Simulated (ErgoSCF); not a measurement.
**CH3F (fluoromethane): HF/def2-TZVPP**

What is the energy change on altering one bond length of CH3F (fluoromethane) at HF/def2-TZVPP? 

The calculation is run with ErgoSCF 3.8.

3 further runs of the same task are left out: 3 that didn't finish.

**Measured values to compare with.**

NIST CCCBDB quotes, for the gas: dipole moment 1.85 D.

The runs below are set against these values where they give the same quantity.

### Step 1. The molecule

CH3F has 5 atoms, charge 0, and is taken as a singlet. As SMILES, `CF`. The coordinates come from a PBE0-D4/def2-TZVP relaxation.

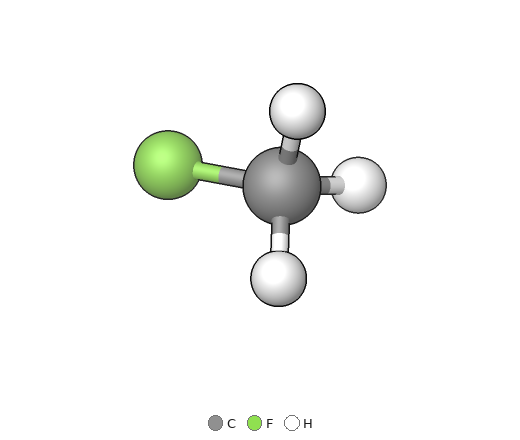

The structure, seen from a chosen angle (carbon grey, fluorine green, hydrogen white).

### Step 2. A single-point energy at HF/def2-TZVPP

The input, ergo.in:

```
set_nthreads("env")
molecule_inline Angstrom
C       -0.050700       0.032900       0.007800
F        1.094100      -0.710500      -0.168600
H       -0.918700      -0.626900      -0.058000
H       -0.104800       0.796000      -0.772000
H       -0.019800       0.508500       0.990700
EOF
scf.output_mulliken_pop = 1
scf.max_number_of_iterations = 120
tmpdir = "."
scf.use_diagonalization = 1
basis = "def2-TZVPP"
run "HF"
```

The basis set def2-TZVPP is read from a file made from the Basis Set Exchange's data (not shown).

The run is started by

```sh
$ ergo ergo.in
```

The program printed:

```text
[...]
INSC SCF_general constructor, number of basis functions: 104
[...]
INSC Energy   1 =        -17.47274186557
[...]
INDE E_LUMO =          0.15399257316
[...]
INSC Energy  13 =       -139.10221796222  ( diff     -0.000000000002103 )
[...]
RESC CONVERGED after  13 iterations.
RESC FINAL ENERGY:       -139.10221796222
[...]
INSC SCF: dipole_moment_x [atomic units] =      -0.66086737
INSC SCF: dipole_moment_y [atomic units] =       0.42912342
INSC SCF: dipole_moment_z [atomic units] =       0.10183193
[...]
```

It took 65 s on 1 thread of Arm Neoverse V1, shared host; peak memory 0.26 GiB.

### Step 3. The distorted shape, same level

The input, molecule.xyz:

```xyz
5
CH3F
C     -0.034471    -0.196017     0.241726
F      1.110329    -0.939417     0.065326
H     -0.902471    -0.855817     0.175926
H     -0.104800     0.796000    -0.772000
H     -0.003571     0.279583     1.224626
```

The input, ergo.in:

```
set_nthreads("env")
molecule "molecule.xyz"
spin_polarization = 0
scf.output_mulliken_pop = 1
scf.max_number_of_iterations = 120
scf.use_diagonalization = 1
basis = "def2-TZVPP"
tmpdir = "."
run "HF"
```

The basis set def2-TZVPP is read from a file made from the Basis Set Exchange's data (not shown).

The run is started by

```sh
$ ergo < ergo.in
```

The program printed:

```text
[...]
INSC SCF_general constructor, number of basis functions: 104
[...]
INSC Energy   1 =        -16.92046804362
[...]
INDE E_LUMO =          0.13505606774
[...]
INSC Energy  13 =       -139.05863687678  ( diff     -0.000000000005485 )
[...]
RESC CONVERGED after  13 iterations.
RESC FINAL ENERGY:       -139.05863687678
[...]
INSC SCF: dipole_moment_x [atomic units] =      -0.63561156
INSC SCF: dipole_moment_y [atomic units] =       0.31508042
INSC SCF: dipole_moment_z [atomic units] =       0.20366481
[...]
```

It took 64 s on 1 thread of Arm Neoverse V1, shared host; peak memory 0.26 GiB.

### Step 4. Results

Level: HF/def2-TZVPP.

| quantity | value |
| --- | --- |
| first shape: total energy | -139.10222 Eh |
| first shape: dipole moment | 2.02 D |
| distorted shape: total energy | -139.05864 Eh |
| distorted shape: dipole moment | 1.88 D |
| energy change with the C1–H4 bond stretched from 1.092 to 1.420 Å | 1.186 eV |

**Reading.** With the C1–H4 bond stretched from 1.092 to 1.420 Å the energy rises by 1.19 eV (114 kJ/mol). The first shape isn't relaxed at this level, so the change isn't measured from a minimum. Experiment gives 1.85 D for the dipole moment (NIST CCCBDB), so the computed value is 0.17 D (9 %) too high.
